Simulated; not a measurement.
Single-point calculation, with input and output: SiH₄

SiH₄, computed with RKS BLYP-D4/def2-TZVPP.

The geometry comes from this level: PBE0-D4/def2-TZVP.

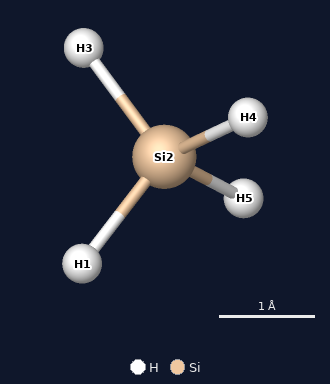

Fig. 1: The input geometry (ball-and-stick view, seen at a tilt; atoms are numbered from 1 in the order of the input).

### Input
```yaml
crystal:
  periodic: [false, false, false]
  atoms:
    - {symbol: H, position_ang: [-1.709015, -0.200948, -1.021723]}
    - {symbol: Si, position_ang: [-0.906145, -0.170844, -2.270226]}
    - {symbol: H, position_ang: [-0.132758, 1.095302, -2.331323]}
    - {symbol: H, position_ang: [0.028787, -1.324460, -2.285647]}
    - {symbol: H, position_ang: [-1.813706, -0.253538, -3.442299]}
basis:
  gaussian: {orbitals: def2-TZVPP}
hamiltonian: {xc: {name: BLYP}, dispersion: d4}
```

Hardware: 8 threads of Arm Neoverse V1, 23 GiB of memory available, shared host.

Run as:
```bash
dft run in.yaml --threads 8 --pin off --events-out ev --progress --plain --max-ram 19148MiB
```

### What the program printed
```
Functional definition: BLYP
  name "BLYP"
  cite "Becke, Phys. Rev. A 38, 3098 (1988) doi:10.1103/PhysRevA.38.3098"
  cite "Lee, Yang & Parr, Phys. Rev. B 37, 785 (1988) doi:10.1103/PhysRevB.37.785"
  parameter beta = 0.0042
  parameter a = 0.04918
  parameter b = 0.132
  parameter c = 0.2533
  parameter d = 0.349
  exchange = b88_x(beta = beta)
  correlation = lyp_c(a = a, b = b, c = c, d = d)
524 factors; their error is unknown
mean field evaluation 1: about -7941.3286 eV, gradient 1.6e1 eV
mean field evaluation 2: about -7942.0307 eV, gradient 9.0e0 eV
mean field evaluation 4: about -7942.3398 eV, gradient 1.4e-1 eV
mean field evaluation 8: about -7942.3237 eV, gradient 1.3e-1 eV
mean field -7942.32374184 eV, -291.8750140122 hartree, gradient 8.3e-6 eV, S^2 0.000000; 0 other end points of the search recorded, 0 dependent functions left out
reference -7942.32402333 eV, -291.8750243570 hartree; 9, 9 occupied and 89, 89 virtual orbitals, 524 factors
Total energy: -7942.42243770 eV, -291.8786410180 hartree
```

### Summary

```json
{"quantity": "outcome", "value": "converged"}
{"quantity": "total energy", "value": "−7942.4224 eV"}
{"quantity": "mean-field energy", "value": "−7942.3240 eV"}
{"quantity": "dispersion energy", "value": "−0.0984 eV"}
{"quantity": "SCF solution under orbital rotations", "value": "stable"}
{"quantity": "peak memory", "value": "0.53 GiB"}
```

The BLYP-D4/def2-TZVPP run behind this (5 atoms in its input) took 0.25 s on 8 threads of Arm Neoverse V1. The machine was shared with other jobs. The program was a development build.
